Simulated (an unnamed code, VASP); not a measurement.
## Ba2CuP2O8 in two plane-wave programs

Aim: how closely do two programs agree when they are given the same cell, functional and k mesh? The cell is taken from a series of runs on this material, whose earlier steps may have relaxed or scaled it; both programs get it as it stands.

Main program and level: unnamed code; plane waves, with VASP 6.6.1 beside it; electric field gradients at LDA, DFT+U, electric field gradients at PBEsol, DFT+U and electric field gradients at LDA.

## 1. Set-up

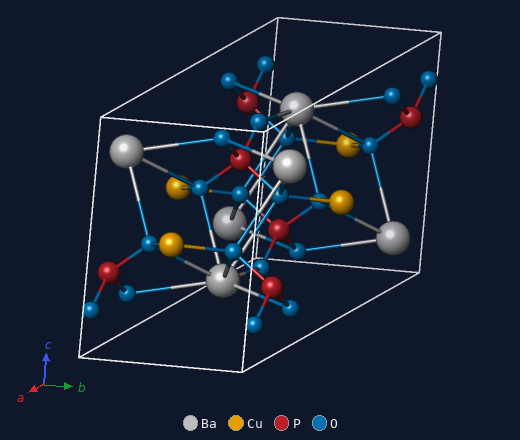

The cell as given, slightly off an axis (barium light grey, copper orange, phosphorus red, oxygen blue). This picture shows the conventional cell, with its axes. Some periodic images of atoms are drawn too.

## 2. The unnamed code: electric field gradients, LDA, DFT+U

The unnamed code runs on its default PAW (the set named soft_2) files.

Field gradients test the density near the nuclei, where the PAW reconstruction matters most.

Input file input.yaml:

```yaml
crystal:
  lattice:
    - [6.1174097331, -2.57168958, 0.0]
    - [6.1174097331, 2.57168958, 0.0]
    - [-1.8716624189, 0.0, 6.6578749769]
  atoms:
    - { symbol: Ba, position: [0.17358797, 0.17358797, 0.21515299] }
    - { symbol: Ba, position: [0.82641203, 0.82641203, 0.78484701] }
    - { symbol: Cu, position: [0.5, 0.5, 0.5], spin: 1.0 }
    - { symbol: P, position: [0.13273214, 0.13273214, 0.701389] }
    - { symbol: P, position: [0.86726786, 0.86726786, 0.298611] }
    - { symbol: O, position: [0.2542845, 0.2542845, 0.84053763] }
    - { symbol: O, position: [0.95314137, 0.95314137, 0.1770632] }
    - { symbol: O, position: [0.04685863, 0.04685863, 0.8229368] }
    - { symbol: O, position: [0.7457155, 0.7457155, 0.15946237] }
    - { symbol: O, position: [0.36483697, 0.8775571, 0.56313542] }
    - { symbol: O, position: [0.1224429, 0.63516303, 0.43686458] }
    - { symbol: O, position: [0.63516303, 0.1224429, 0.43686458] }
    - { symbol: O, position: [0.8775571, 0.36483697, 0.56313542] }
magnetization:
  spin_polarized: true
kpoints:
  mp_grid: { grid: [3, 3, 3] }
scf:
  lower_state_search: "off"
  occupations: { method: fermi_dirac, width: 0.01 }
hamiltonian:
  xc: lda
  hubbard: [{ species: Cu, l: d, u_eff: 5 }]
output:
  efg:
    contact_densities: true
    quadrupole_moments_barn: { Ba: 0.236, Cu: -0.22, O: -0.02558 }
  forces: true
  eigenstates:
    nscf_kmesh: { grid: [3, 3, 3] }
    top_band: c81
    magnetocrystalline_anisotropy:
      directions: [[1, 0, 0], [0, 1, 0], [0, 0, 1], [1, 1, 0], [1, 0, 1], [0, 1, 1]]
```

Started as:

```sh
dft run input.yaml --threads 4 --pin off --max-ram 9216MiB --backend cpu --events-out ev --progress --plain --runs-dir out
```

Numbers of over 12 decimals in the logs are rounded to 6 here.

What it wrote:

```text
Ba: projections on atomic orbitals take those of the free atom [Kr 4d10] 5s2 5p6 6s2, of charge +0.00 (hamiltonian.pseudopotentials.projection_atoms); the dataset's partial waves leave at most 9.7e-6 of an orbital's norm unspanned inside its sphere
Cu: projections on atomic orbitals take those of the free atom [Ne] 3s2 3p6 3d10 4s1, of charge +0.00 (hamiltonian.pseudopotentials.projection_atoms); the dataset's partial waves leave at most 2.0e-6 of an orbital's norm unspanned inside its sphere
P: projections on atomic orbitals take those of the free atom [Ne] 3s2 3p3, of charge +0.00 (hamiltonian.pseudopotentials.projection_atoms); the dataset's partial waves leave at most 1.0e-7 of an orbital's norm unspanned inside its sphere
O: projections on atomic orbitals take those of the free atom [He] 2s2 2p4, of charge +0.00 (hamiltonian.pseudopotentials.projection_atoms); the dataset's partial waves leave at most 1.9e-8 of an orbital's norm unspanned inside its sphere
Ba: output.efg is read without spin–orbit coupling, which moves field gradients at and beside such atoms by some per cent and up to a factor of two; PAW files take it under magnetization.noncollinear and magnetization.spin_orbit
Engine: dft, aarch64-unknown-linux-gnu
Pseudopotentials: kind: paw
Pseudopotential: Ba, paw, valence charge 10, recommended cutoff 420 eV (normal), Ba.paw
Pseudopotential: Cu, paw, valence charge 19, recommended cutoff 420 eV (normal), Cu.paw
Pseudopotential: P, paw, valence charge 5, recommended cutoff 420 eV (normal), P.paw
Pseudopotential: O, paw, valence charge 6, recommended cutoff 420 eV (normal), O.paw
Functional definition: SPW92
  exchange = slater_x
  correlation = pw_c
Crystal: 13 atoms, lattice volume = 209.484 Å³
Basis set: ecut = 420 eV, 4103 PW (Γ)
Bands: 62, of which v1, the nominal top of the filled ones, is band 49 counted from 1 (48 counted from 0)
Symmetry: 4 space group operations
Space group: C2/m (ITA 12), of the structure as read, at distance tolerance 5.9e-5 Å
Magnetic group: BNS 12.58 (UNI 65), of the structure as read, at distance tolerance 5.9e-5 Å
k-points: 10 of 27
Non-local potential: Ba, projectors of the file, l = 0: 3, l = 1: 2, l = 2: 2, l = 3: 2
Non-local potential: Cu, projectors of the file, l = 0: 3, l = 1: 2, l = 2: 3, l = 3: 1
Non-local potential: P, projectors of the file, l = 0: 2, l = 1: 2, l = 2: 2
Non-local potential: O, projectors of the file, l = 0: 2, l = 1: 2, l = 2: 1
PAW form: soft (Blöchl's): semilocal exchange-correlation on the pseudo side does not see the compensation charge
PAW frozen core: Ba, regenerated for the run's functional, and the local potential with it (the file was generated under x = pbe(κ = 0.804, μ = 0.219515), c = pbe(β = 0.066725))
PAW frozen core: Cu, regenerated for the run's functional, and the local potential with it (the file was generated under x = pbe(κ = 0.804, μ = 0.219515), c = pbe(β = 0.066725))
PAW frozen core: P, regenerated for the run's functional, and the local potential with it (the file was generated under x = pbe(κ = 0.804, μ = 0.219515), c = pbe(β = 0.066725))
PAW frozen core: O, regenerated for the run's functional, and the local potential with it (the file was generated under x = pbe(κ = 0.804, μ = 0.219515), c = pbe(β = 0.066725))
PAW one-centre angular grid: Ba, 194 points (default); XC on 64 Gauss nodes
PAW one-centre angular grid: Cu, 590 points (default); XC on 64 Gauss nodes
PAW one-centre angular grid: P, 110 points (default); XC on 64 Gauss nodes
PAW one-centre angular grid: O, 110 points (default); XC on 64 Gauss nodes
Initial density: superposition of atomic densities (chi_scale 0.1, normalization cell, long waves kept (reshape's long-wave potential 0.05 eV rms))
Starting moments: Σ|m| = 1 μB on 1 of 13 sites
Initial wavefunctions: pseudopotential atomic-orbital guess
Functional: x = slater, c = lda
SCF iter   1: F=—  HF=-24024.451810 eV  |F-HF|=—  |Δ(HF+E_count)|=         —  Δρ=4.91e-2 (↑3.06e-2 ↓4.91e-2)  dr2=1.35e1  dr2_m=1.19e0  M=0.520 μB ∫|m|=0.559 μB  β_m=0.30  ethr=3.10e-3  ⟨swp⟩=12.4  Hψ=7856  notcnv=0  defer=33
preconditioner: auto → Kerker (q_TF=auto, 2.400 Å⁻¹)  [metal: Δε(μ)=0.014 eV  Ē_g=13.145 eV  σ=0.010 eV  W_gap=0.32  n_scr=40 (ndim 8)  ℏωp=23.7 eV  f_vac=0.062  D(μ)=8.12/eV (n_scr^D=64)]
spin=Collinear: Kerker preconditioning applied to the charge; magnetization (m = ρ↑ − ρ↓) channel mixes plain (no charge-response kernel on spin).
SCF iter   2: F=—  HF=-24022.837495 eV  |F-HF|=—  |Δ(HF+E_count)|=    1.61e0  Δρ=2.52e-2 (↑2.39e-2 ↓2.52e-2)  dr2=7.93e0  dr2_m=1.69e-1  M=0.993 μB ∫|m|=1.041 μB  β_m=0.30  ethr=3.10e-3  ⟨swp⟩=3.8  Hψ=2214  notcnv=0  defer=141
[...]
SCF iter  20: F=-24020.356973 eV  HF=-24020.356973 eV  |F-HF|=2.47e-9  |Δ(HF+E_count)|=   3.03e-8  Δρ=1.86e-6 (↑8.19e-7 ↓1.86e-6)  dr2=1.54e-8  dr2_m=7.87e-10  M=1.000 μB ∫|m|=1.081 μB  ethr=1.03e-10  ⟨swp⟩=25.9  Hψ=9533  notcnv=0
SCF 1 converged in 20 iterations: F = -24020.356973 eV  dr2 = 1.54e-8
  greatest PAW one-centre occupation: 1.000 electrons in one spin orbital (limit 2), on the Cu atom at site 2 (counted from 0), in its partial waves of l = 0
NSCF: frozen V_eff on 10 k-points
Magnetocrystalline anisotropy: 0 of 10 k-points coupled
Magnetocrystalline anisotropy: 10 of 10 k-points coupled
WARN: output.eigenstates.magnetocrystalline_anisotropy: its error can be most of it. The directions' energies differ by 1.63e-5 eV, and taking the induced magnetisation to first order in the spin–orbit coupling leaves an estimated error of 1.83e-5 eV. Compare self-consistent runs with magnetization.spin_orbit
SCF converged after 20 iterations
Magnetization: 1.0000 μB (49.0000 up, 48.0000 down)
Absolute magnetization: 1.0682 μB (∫|ρ↑−ρ↓|, with the PAW one-centre terms)
Spin contamination: 0.0008 ħ² per cell (⟨S²⟩ above its minimum at these occupations)
Per-site moments (μB) at R_I (Å): [(0.000195149, 1.088196), (0.000195149, 1.088196), (0.625461, 0.801734), (0.0014556, 0.624026), (0.0014556, 0.624026), (0.017036, 0.634117), (0.00115717, 0.624026), (0.00115717, 0.624026), (0.017036, 0.634117), (0.063493, 0.643216), (0.063493, 0.643216), (0.063493, 0.643216), (0.063493, 0.643216)]
Free energy (F): -24020.356973 eV
Harris-Foulkes:  -24020.356973 eV  (|F-HF|=2.47e-9)
Internal energy: -24020.356973 eV  (E = F + TS)
E sigma→0 (E₀):  -24020.356973 eV
Fermi energy:    5.587104 eV
--- Per-component energies (eV) ---
  E_band       = -856.789386
  E_kinetic    = 2202.972298
  E_local      = -11761.229760  (includes V_loc(G=0)·N_el)
  E_nonlocal   = 977.933572
  E_hartree    = 4923.492145
  E_xc         = -1130.966363
  E_vxc        = -1262.380296  (∫ρ·V_xc dr)
  E_hubbard    = 0.751395  (on-site DFT+U / exact-exchange correction)
  E_vhub       = -21.884693  (the Hubbard potential's part of the band-sum identity)
  E_paw        = -13966.486359  (= ΣΔE_a)
  E_vpaw       = -839.216074  (= ΣTr[D̂ρ^β])
  E_aug_tail   = 0.020559  (compensation charges beyond the density's cutoff)
  E_ewald      = -5268.869226
  E_core_change = 2.024766  (= ΣΔE_core)
  E_smearing   = -0.000000  (= −TS)
  E_closure    = -0.000000  (closes the sum)
  Σ components = -24020.356973   (vs F -24020.356973, Δ=0.00e0)
--- Forces (eV/Å), atoms counted from 1 ---
  atom   1  Ba    -0.02993334     0.00000000    -0.01226469
  atom   2  Ba     0.02993334     0.00000000     0.01226469
  atom   3  Cu     0.00000000     0.00000000     0.00000000
  atom   4  P     -0.10547008     0.00000000    -0.01331634
  atom   5  P      0.10547008     0.00000000     0.01331634
  atom   6  O      0.11043664     0.00000000     0.03632266
  atom   7  O      0.30242181     0.00000000    -0.24192230
  atom   8  O     -0.30242181     0.00000000     0.24192230
  atom   9  O     -0.11043664     0.00000000    -0.03632266
  atom  10  O      0.04184431    -0.24590268    -0.12982572
  atom  11  O     -0.04184431    -0.24590268     0.12982572
  atom  12  O     -0.04184431     0.24590268     0.12982572
  atom  13  O      0.04184431     0.24590268    -0.12982572
  max |Σ_I F_I| component: 3.47e-17 eV/Å
--- PAW observables at the nuclei: V_zz in 10²¹ V/m², potentials from the cell's mean, atoms counted from 1 ---
  atom   1  Ba V_zz =    -5.485963   η = 0.2871   by run symmetry: allowed   C_q = -31.3054 MHz
            electrostatic potential = -9621.905806 V   contact ρ = 2057487.493702 e/Å³   contact ρ_s (e/Å³): all electrons -0.040888, valence -0.040276
  atom   2  Ba V_zz =    -5.485963   η = 0.2871   by run symmetry: allowed   C_q = -31.3054 MHz
            electrostatic potential = -9621.905806 V   contact ρ = 2057487.493702 e/Å³   contact ρ_s (e/Å³): all electrons -0.040888, valence -0.040276
  atom   3  Cu V_zz =    -7.112876   η = 0.0499   by run symmetry: allowed   C_q = +37.8375 MHz
            electrostatic potential = -3752.166367 V   contact ρ = 146766.504715 e/Å³   contact ρ_s (e/Å³): all electrons -1.359193, valence +0.711813
  atom   4  P  V_zz =    -1.745010   η = 0.8409   by run symmetry: allowed
            electrostatic potential = -1491.161841 V   contact ρ = 15867.439876 e/Å³   contact ρ_s (e/Å³): all electrons +0.018452, valence +0.019742
  atom   5  P  V_zz =    -1.745010   η = 0.8409   by run symmetry: allowed
            electrostatic potential = -1491.161841 V   contact ρ = 15867.439876 e/Å³   contact ρ_s (e/Å³): all electrons +0.018452, valence +0.019742
  atom   6  O  V_zz =    +6.857557   η = 0.0039   by run symmetry: allowed   C_q = -4.2415 MHz
            electrostatic potential = -621.935266 V   contact ρ = 2124.692269 e/Å³   contact ρ_s (e/Å³): all electrons +0.019640, valence +0.057104
  atom   7  O  V_zz =    +7.097287   η = 0.0675   by run symmetry: allowed   C_q = -4.3898 MHz
            electrostatic potential = -622.088463 V   contact ρ = 2124.440417 e/Å³   contact ρ_s (e/Å³): all electrons -0.008261, valence -0.005434
  atom   8  O  V_zz =    +7.097287   η = 0.0675   by run symmetry: allowed   C_q = -4.3898 MHz
            electrostatic potential = -622.088463 V   contact ρ = 2124.440417 e/Å³   contact ρ_s (e/Å³): all electrons -0.008261, valence -0.005434
  atom   9  O  V_zz =    +6.857557   η = 0.0039   by run symmetry: allowed   C_q = -4.2415 MHz
            electrostatic potential = -621.935266 V   contact ρ = 2124.692269 e/Å³   contact ρ_s (e/Å³): all electrons +0.019640, valence +0.057104
  atom  10  O  V_zz =    +8.569456   η = 0.5979   by run symmetry: allowed   C_q = -5.3004 MHz
            electrostatic potential = -621.335853 V   contact ρ = 2124.000088 e/Å³   contact ρ_s (e/Å³): all electrons +0.527146, valence +0.646423
  atom  11  O  V_zz =    +8.569456   η = 0.5979   by run symmetry: allowed   C_q = -5.3004 MHz
            electrostatic potential = -621.335853 V   contact ρ = 2124.000088 e/Å³   contact ρ_s (e/Å³): all electrons +0.527146, valence +0.646423
  atom  12  O  V_zz =    +8.569456   η = 0.5979   by run symmetry: allowed   C_q = -5.3004 MHz
            electrostatic potential = -621.335853 V   contact ρ = 2124.000088 e/Å³   contact ρ_s (e/Å³): all electrons +0.527146, valence +0.646423
  atom  13  O  V_zz =    +8.569456   η = 0.5979   by run symmetry: allowed   C_q = -5.3004 MHz
            electrostatic potential = -621.335853 V   contact ρ = 2124.000088 e/Å³   contact ρ_s (e/Å³): all electrons +0.527146, valence +0.646423
--- Band table (eV; the first three rows and the last of 20) ---
  k-point 0 ↑: bands = [... 45 lower, 4.0883, 4.1594, 4.3924, 4.8002, 8.9946, 10.4125, 11.4521, 11.8923, ... 9 higher]
  k-point 1 ↑: bands = [... 45 lower, 4.1154, 4.1370, 4.5173, 4.7844, 9.5256, 10.2735, 11.1968, 11.6873, ... 9 higher]
  k-point 2 ↑: bands = [... 45 lower, 3.9969, 4.0654, 4.1419, 4.6428, 10.1500, 10.8468, 11.2129, 11.3967, ... 9 higher]
  k-point 9 ↓: bands = [... 45 lower, 4.0417, 4.1469, 4.4007, 6.2671, 10.1784, 10.8797, 11.3605, 11.6487, ... 9 higher]
Occupation matrices written to <dir>
```

Elapsed: 33 s, on 4 threads of Arm Neoverse V1, shared host; peak memory 1 GiB.

[end of part 1 of 4]

[Lines on the potential files, build, host, timing and source positions are cut from VASP's logs without a mark.]

[Logs are printed without paths, hosts, clocks, repeated set-up lines and the standing remarks that a program may print on its own settings, such as how far it seeks lower states.]

[Hosts, paths, dates, database ids (printed as entryN), source tags and the programs' standing remarks are cut or masked in the printed files.]
